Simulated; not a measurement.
# Run report: WCl₃F, geometry relaxation (part 1 of 2)

The run: geometry relaxation of WCl₃F (5 atoms in the cell). Method and program: DFT PBE, scalar-relativistic, plane waves, PAW, spin-polarised.

The structure was made by a generator, so it may or may not be a known phase. Figures and captions count atoms from 1; the log counts them from 0 in places.

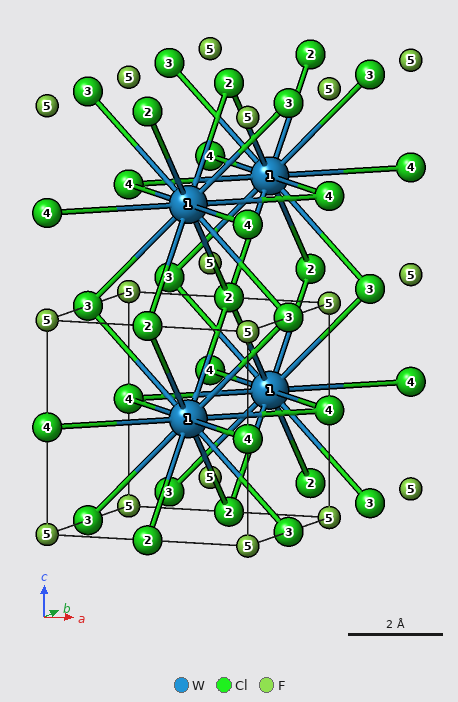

Fig. 1: The input geometry (ball-and-stick view of the cell of the calculation, repeated 1 × 2 × 2, seen slightly off an axis; atoms are numbered from 1 in the order of the input).

Key numbers

```tsv
quantity	value
outcome	converged
space group (tolerance 0.01 Å)	Pm-3m (221)
electrons treated	42
free energy	−14422.9571 eV
Fermi energy	6.673 eV
gap on the k-point mesh	none (metallic)
net moment of the cell	4.16 μB
integrated absolute moment	4.27 μB
pressure	0.00 GPa
final volume	99.10 Å³
largest force (length of the vector) at the end	under 0.001 eV/Å
final cell	a = 4.628 Å, b = 4.628 Å, c = 4.628 Å, α = 90.00°, β = 90.00°, γ = 90.00°
hardware	1 thread of Intel Xeon @ 2.50GHz (Skylake/Cascade Lake), 32 GiB of memory available, shared host
wall time	44 s
peak memory	0.51 GiB
```

Remarks

Spin–orbit coupling is left out, which matters for W.

The input
```yaml
crystal:
  lattice:
    - [4.6275732192, 0.0, 0.0]
    - [0.0, 4.6275732192, 0.0]
    - [0.0, 0.0, 4.6275732192]
  atoms:
    - { symbol: W, position: [0.5, 0.5, 0.5], spin: 3.68 }
    - { symbol: Cl, position: [0.5, 0.0, 0.0] }
    - { symbol: Cl, position: [0.0, 0.5, 0.0] }
    - { symbol: Cl, position: [0.0, 0.0, 0.5] }
    - { symbol: F, position: [0.0, 0.0, 0.0] }
basis:
  ecutwfc: 420
kpoints:
  mp_grid: { grid: [8, 8, 8] }
hamiltonian:
  xc: pbe
scf:
  occupations: { method: gaussian, width: 0.1 }
output:
  forces: true
  stress: true
  eigenvalues: true
  populations: true
  write_density: true
  write_potential: true
  elf: true
  volumetric_format: npy
magnetization:
  spin_polarized: true
relax:
  adjacent_minimum: "off"
  f_tol: 0.01
  max_steps: 80
  cell: { stress_tol: 0.05 }
```

Launch command:
```bash
dft run input.yaml --threads 1 --pin off --max-ram 2560MiB --backend cpu --events-out ev --progress --plain --runs-dir out
```

Output
```
Engine: dft, x86_64-unknown-linux-gnu
Pseudopotentials: kind: paw
Pseudopotential: W, paw, valence charge 14, recommended cutoff 420 eV (normal), W.paw
Pseudopotential: Cl, paw, valence charge 7, recommended cutoff 420 eV (normal), Cl.paw
Pseudopotential: F, paw, valence charge 7, recommended cutoff 420 eV (normal), F.paw
Functional definition: PBE
  parameter kappa = 0.804
  parameter beta = 0.06672455060314922
  exchange = pbe_x(kappa = kappa, mu = beta*pi^2/3)
  correlation = pbe_c(beta = beta)
Crystal: 5 atoms, lattice volume = 99.097 Å³
Basis set: ecut = 420 eV, 1935 PW (Γ), exchange–correlation on 64×64×64 points (8 copies of the dense FFT grid, shifted against one another)
Bands: 28, of which v1, the nominal top of the filled ones, is band 21 counted from 1 (20 counted from 0)
Symmetry: 48 space group operations
Space group: Pm-3m (ITA 221), of the structure as read, at distance tolerance 4.6e-5 Å
Magnetic group: BNS 221.92 (UNI 1594), of the structure as read, at distance tolerance 4.6e-5 Å
k-points: 35 of 512
Non-local potential: W, projectors of the file, l = 0: 3, l = 1: 2, l = 2: 2, l = 3: 1
Non-local potential: Cl, projectors of the file, l = 0: 2, l = 1: 2, l = 2: 2
Non-local potential: F, projectors of the file, l = 0: 2, l = 1: 2, l = 2: 1
PAW form: soft (Blöchl's): semilocal exchange-correlation on the pseudo side does not see the compensation charge
PAW one-centre angular grid: W, 590 points (default); XC on 64 Gauss nodes
PAW one-centre angular grid: Cl, 110 points (default); XC on 64 Gauss nodes
PAW one-centre angular grid: F, 110 points (default); XC on 64 Gauss nodes
Initial density: superposition of atomic densities (chi_scale 0.1, normalization cell, long waves kept (reshape's long-wave potential 0.11 eV rms))
Starting moments: Σ|m| = 3.68 μB on 1 of 5 sites
Initial wavefunctions: pseudopotential atomic-orbital guess
Functional: x = pbe(κ = 0.804, μ = 0.2195149727645171), c = pbe(β = 0.06672455060314922)
SCF iter   1: F=—  HF=-14427.313711 eV  |F-HF|=—  |Δ(HF+E_count)|=         —  Δρ=1.20e-1 (↑1.20e-1 ↓1.06e-1)  dr2=7.05e1  dr2_m=2.59e-1  M=4.612 μB ∫|m|=4.744 μB  β_m=0.30  ethr=3.10e-3  ⟨swp⟩=5.9  Hψ=8650  notcnv=0
Mixer restart at iter 1: flushing history
preconditioner: auto → Kerker (q_TF=auto, 2.365 Å⁻¹)  [metal: Δε(μ)=0.006 eV  Ē_g=8.280 eV  σ=0.100 eV  W_gap=0.04  n_scr=26 (ndim 8)  ℏωp=21.8 eV  f_vac=0.000  D(μ)=6.08/eV (n_scr^D=80)]
spin=Collinear: Kerker preconditioning applied to the charge; magnetization (m = ρ↑ − ρ↓) channel mixes plain (no charge-response kernel on spin).
SCF iter   2: F=—  HF=-14423.796308 eV  |F-HF|=—  |Δ(HF+E_count)|=    3.52e0  Δρ=4.10e-2 (↑4.10e-2 ↓3.89e-2)  dr2=4.03e0  dr2_m=2.60e-2  M=4.041 μB ∫|m|=4.122 μB  β_m=0.28  ethr=3.10e-3  ⟨swp⟩=3.5  Hψ=5362  notcnv=0  defer=68
SCF iter   3: F=—  HF=-14423.170471 eV  |F-HF|=—  |Δ(HF+E_count)|=   6.26e-1  Δρ=1.88e-2 (↑1.88e-2 ↓1.48e-2)  dr2=1.24e0  dr2_m=2.31e-2  M=4.216 μB ∫|m|=4.242 μB  β_m=0.54  ethr=3.10e-3  ⟨swp⟩=2.0  Hψ=3944  notcnv=0  defer=58
SCF iter   4: F=—  HF=-14423.009150 eV  |F-HF|=—  |Δ(HF+E_count)|=   1.61e-1  Δρ=1.01e-2 (↑9.37e-3 ↓1.01e-2)  dr2=6.08e-1  dr2_m=1.70e-3  M=4.229 μB ∫|m|=4.288 μB  β_m=0.67  ethr=2.95e-3  ⟨swp⟩=2.1  Hψ=3773  notcnv=0  defer=68
SCF iter   5: F=—  HF=-14422.931167 eV  |F-HF|=—  |Δ(HF+E_count)|=   7.80e-2  Δρ=3.94e-3 (↑3.94e-3 ↓2.35e-3)  dr2=2.66e-2  dr2_m=4.79e-3  M=4.047 μB ∫|m|=4.195 μB  β_m=0.84  ethr=1.45e-3  ⟨swp⟩=1.7  Hψ=2563  notcnv=0  defer=69
SCF iter   6: F=—  HF=-14422.956120 eV  |F-HF|=—  |Δ(HF+E_count)|=         —  Δρ=8.46e-4 (↑7.11e-4 ↓8.46e-4)  dr2=2.52e-3  dr2_m=1.53e-4  M=3.996 μB ∫|m|=4.144 μB  β_m=0.84  ethr=6.33e-5  ⟨swp⟩=2.0  Hψ=3660  notcnv=0  defer=68
Mixer restart at iter 6: flushing history
SCF iter   7: F=—  HF=-14422.956489 eV  |F-HF|=—  |Δ(HF+E_count)|=   3.69e-4  Δρ=1.24e-3 (↑1.24e-3 ↓1.18e-3)  dr2=5.75e-3  dr2_m=3.12e-4  M=4.037 μB ∫|m|=4.175 μB  β_m=0.84  ethr=6.01e-6  ⟨swp⟩=2.1  Hψ=3157  notcnv=0  defer=69
SCF iter   8: F=—  HF=-14422.956857 eV  |F-HF|=—  |Δ(HF+E_count)|=   3.68e-4  Δρ=8.05e-4 (↑8.05e-4 ↓6.34e-4)  dr2=1.44e-3  dr2_m=1.01e-5  M=4.011 μB ∫|m|=4.158 μB  β_m=0.72  ethr=6.01e-6  ⟨swp⟩=2.0  Hψ=3056  notcnv=0  defer=69
SCF iter   9: F=—  HF=-14422.956749 eV  |F-HF|=—  |Δ(HF+E_count)|=   1.08e-4  Δρ=2.91e-4 (↑1.48e-4 ↓2.91e-4)  dr2=2.61e-4  dr2_m=1.55e-5  M=4.028 μB ∫|m|=4.170 μB  β_m=0.73  ethr=3.43e-6  ⟨swp⟩=2.0  Hψ=2956  notcnv=0  defer=68
SCF iter  10: F=—  HF=-14422.956755 eV  |F-HF|=—  |Δ(HF+E_count)|=   6.00e-6  Δρ=1.62e-4 (↑1.23e-4 ↓1.62e-4)  dr2=3.00e-5  dr2_m=1.49e-5  M=4.029 μB ∫|m|=4.170 μB  β_m=0.87  ethr=6.22e-7  ⟨swp⟩=1.0  Hψ=1960  notcnv=0  defer=68
SCF iter  11: F=—  HF=-14422.956724 eV  |F-HF|=—  |Δ(HF+E_count)|=   3.07e-5  Δρ=1.61e-4 (↑1.61e-4 ↓1.45e-4)  dr2=3.34e-6  dr2_m=2.08e-5  M=4.039 μB ∫|m|=4.176 μB  β_m=0.93  ethr=7.15e-8  ⟨swp⟩=2.3  Hψ=3111  notcnv=0  defer=68
SCF iter  12: F=—  HF=-14422.956740 eV  |F-HF|=—  |Δ(HF+E_count)|=   1.64e-5  Δρ=1.67e-4 (↑1.63e-4 ↓1.67e-4)  dr2=4.95e-7  dr2_m=2.46e-5  M=4.047 μB ∫|m|=4.181 μB  β_m=0.76  ethr=7.95e-9  ⟨swp⟩=2.0  Hψ=3166  notcnv=0  defer=68
SCF iter  13: F=-14422.956776 eV  HF=-14422.956768 eV  |F-HF|=8.32e-6  |Δ(HF+E_count)|=   2.72e-5  Δρ=2.09e-4 (↑2.09e-4 ↓1.61e-4)  dr2=3.41e-6  dr2_m=3.09e-5  M=4.058 μB ∫|m|=4.189 μB  β_m=0.43  ethr=1.18e-9  ⟨swp⟩=3.1  Hψ=3929  notcnv=0  defer=68
SCF iter  14: F=-14422.956809 eV  HF=-14422.956797 eV  |F-HF|=1.15e-5  |Δ(HF+E_count)|=   2.95e-5  Δρ=2.08e-4 (↑2.08e-4 ↓1.94e-4)  dr2=2.49e-6  dr2_m=3.67e-5  M=4.069 μB ∫|m|=4.197 μB  β_m=0.60  ethr=1.18e-9  ⟨swp⟩=3.1  Hψ=3963  notcnv=0  defer=68
SCF iter  15: F=-14422.956870 eV  HF=-14422.956862 eV  |F-HF|=8.57e-6  |Δ(HF+E_count)|=   6.48e-5  Δρ=2.50e-4 (↑2.50e-4 ↓1.89e-4)  dr2=8.43e-6  dr2_m=4.35e-5  M=4.090 μB ∫|m|=4.212 μB  β_m=0.81  ethr=1.18e-9  ⟨swp⟩=3.1  Hψ=4323  notcnv=0  defer=68
SCF iter  16: F=-14422.956996 eV  HF=-14422.956987 eV  |F-HF|=8.78e-6  |Δ(HF+E_count)|=   1.25e-4  Δρ=1.93e-4 (↑1.93e-4 ↓1.67e-4)  dr2=1.96e-6  dr2_m=2.94e-5  M=4.128 μB ∫|m|=4.243 μB  β_m=0.27  ethr=1.18e-9  ⟨swp⟩=3.2  Hψ=4794  notcnv=0  defer=68
SCF iter  17: F=-14422.957027 eV  HF=-14422.957024 eV  |F-HF|=2.77e-6  |Δ(HF+E_count)|=         —  Δρ=3.03e-4 (↑2.50e-4 ↓3.03e-4)  dr2=6.20e-6  dr2_m=6.88e-5  M=4.179 μB ∫|m|=4.286 μB  β_m=1.00  ethr=1.18e-9  ⟨swp⟩=4.1  Hψ=5604  notcnv=0  defer=68
Mixer restart at iter 17: flushing history
SCF iter  18: F=—  HF=-14422.957042 eV  |F-HF|=—  |Δ(HF+E_count)|=   1.83e-5  Δρ=1.87e-4 (↑1.87e-4 ↓1.32e-4)  dr2=2.12e-6  dr2_m=2.30e-5  M=4.173 μB ∫|m|=4.281 μB  β_m=1.00  ethr=1.18e-9  ⟨swp⟩=3.0  Hψ=4332  notcnv=0  defer=68
SCF iter  19: F=—  HF=-14422.957052 eV  |F-HF|=—  |Δ(HF+E_count)|=   9.80e-6  Δρ=1.15e-4 (↑4.64e-5 ↓1.15e-4)  dr2=4.91e-6  dr2_m=4.65e-6  M=4.168 μB ∫|m|=4.276 μB  β_m=1.00  ethr=1.18e-9  ⟨swp⟩=2.9  Hψ=3898  notcnv=0  defer=68
SCF iter  20: F=—  HF=-14422.957053 eV  |F-HF|=—  |Δ(HF+E_count)|=   7.94e-7  Δρ=4.25e-5 (↑4.25e-5 ↓1.69e-5)  dr2=1.76e-6  dr2_m=4.45e-7  M=4.164 μB ∫|m|=4.273 μB  β_m=0.92  ethr=1.18e-9  ⟨swp⟩=3.1  Hψ=4026  notcnv=0  defer=68
SCF iter  21: F=—  HF=-14422.957053 eV  |F-HF|=—  |Δ(HF+E_count)|=   3.10e-7  Δρ=1.72e-5 (↑1.72e-5 ↓8.95e-6)  dr2=4.94e-7  dr2_m=6.08e-8  M=4.163 μB ∫|m|=4.272 μB  β_m=0.96  ethr=1.18e-9  ⟨swp⟩=2.0  Hψ=3186  notcnv=0  defer=68
SCF iter  22: F=—  HF=-14422.957053 eV  |F-HF|=—  |Δ(HF+E_count)|=   3.18e-7  Δρ=4.97e-6 (↑3.96e-6 ↓4.97e-6)  dr2=4.39e-8  dr2_m=6.88e-9  M=4.163 μB ∫|m|=4.272 μB  β_m=0.98  ethr=1.18e-9  ⟨swp⟩=2.5  Hψ=3019  notcnv=0  defer=68
SCF iter  23: F=-14422.957053 eV  HF=-14422.957053 eV  |F-HF|=3.04e-8  |Δ(HF+E_count)|=   2.46e-8  Δρ=3.36e-6 (↑3.36e-6 ↓1.72e-6)  dr2=3.35e-8  dr2_m=1.29e-9  M=4.163 μB ∫|m|=4.272 μB  ethr=1.04e-10  ⟨swp⟩=8.0  Hψ=11864  notcnv=0
at 4 of the mixer's solves, the last at iteration 15, it left a direction of its history that read negative out of its fit and stepped the other way along it
SCF 1 converged in 23 iterations: F = -14422.957053 eV  dr2 = 3.35e-8
  greatest PAW one-centre occupation: 1.000 electrons in one spin orbital (limit 2), on the W atom at site 0 (counted from 0), in its partial waves of l = 0
relax step   1: F+E_penalty+E_count = -14422.95705300 eV  Δ(F+E_penalty+E_count) = +0.000e0 eV  max|allowed force component| = 1.899e-29 eV/Å  Δτ_max = 0.0000 Å  P = +0.001 GPa  Ω = 99.097 Å³  (23 SCF iters, dr2 threshold 1.00e-7 eV, accepted)
Initial density: handed on by an earlier stage of this run
Starting moments: Σ|m| = 3.68 μB on 1 of 5 sites; this step starts from the density that it was given
Initial wavefunctions: pseudopotential atomic-orbital guess (no wavefunctions were taken with the density)
iter 1 solved again at ethr=2.99e-9 eV; its pass at ethr=3.10e-3 eV (dr2=1.26e-6 eV) is discarded
SCF iter   1: F=—  HF=-14422.957053 eV  |F-HF|=—  |Δ(HF+E_count)|=         —  Δρ=1.29e-6 (↑9.74e-7 ↓1.29e-6)  dr2=4.11e-9  dr2_m=1.25e-10  M=4.163 μB ∫|m|=4.272 μB  β_m=0.65  ethr=2.99e-9  ⟨swp⟩=3.3  Hψ=14990  notcnv=0
preconditioner: auto → Kerker (q_TF=auto, 2.218 Å⁻¹)  [metal: Δε(μ)=0.019 eV  Ē_g=8.046 eV  σ=0.100 eV  W_gap=0.11  n_scr=18 (ndim 8)  ℏωp=21.1 eV  f_vac=0.000  D(μ)=7.10/eV (n_scr^D=80)]
spin=Collinear: Kerker preconditioning applied to the charge; magnetization (m = ρ↑ − ρ↓) channel mixes plain (no charge-response kernel on spin).
SCF iter   2: F=—  HF=-14422.957053 eV  |F-HF|=—  |Δ(HF+E_count)|=   6.79e-8  Δρ=1.41e-6 (↑1.41e-6 ↓1.16e-6)  dr2=4.78e-9  dr2_m=2.64e-11  M=4.163 μB ∫|m|=4.272 μB  β_m=0.30  ethr=9.78e-12  ⟨swp⟩=2.0  Hψ=3152  notcnv=0
SCF iter   3: F=—  HF=-14422.957053 eV  |F-HF|=—  |Δ(HF+E_count)|=  8.29e-10  Δρ=2.77e-7 (↑2.77e-7 ↓2.69e-7)  dr2=1.55e-10  dr2_m=2.11e-11  M=4.163 μB ∫|m|=4.272 μB  β_m=0.65  ethr=9.78e-12  ⟨swp⟩=2.0  Hψ=2866  notcnv=0
SCF iter   4: F=—  HF=-14422.957053 eV  |F-HF|=—  |Δ(HF+E_count)|=  2.40e-10  Δρ=1.27e-7 (↑1.27e-7 ↓6.51e-8)  dr2=3.18e-11  dr2_m=1.62e-12  M=4.163 μB ∫|m|=4.272 μB  β_m=0.63  ethr=1.00e-12  ⟨swp⟩=2.6  Hψ=3124  notcnv=0
SCF iter   5: F=-14422.957053 eV  HF=-14422.957053 eV  |F-HF|=3.64e-12  |Δ(HF+E_count)|=  3.64e-12  Δρ=4.29e-8 (↑4.29e-8 ↓3.07e-8)  dr2=7.59e-12  dr2_m=2.94e-13  M=4.163 μB ∫|m|=4.272 μB  ethr=1.00e-12  ⟨swp⟩=3.8  Hψ=7445  notcnv=0
SCF 2 converged in 5 iterations: F = -14422.957053 eV  dr2 = 7.59e-12
relax step   2: F+E_penalty+E_count = -14422.95705303 eV  Δ(F+E_penalty+E_count) = -2.884e-8 eV  max|allowed force component| = 1.044e-29 eV/Å  Δτ_max = 0.0000 Å  P = +0.001 GPa  Ω = 99.097 Å³  stress off target by 1.14e-3 GPa  SCF on the basis re-selected at this cell (its energy is not comparable with the rows above)  (5 SCF iters)
```
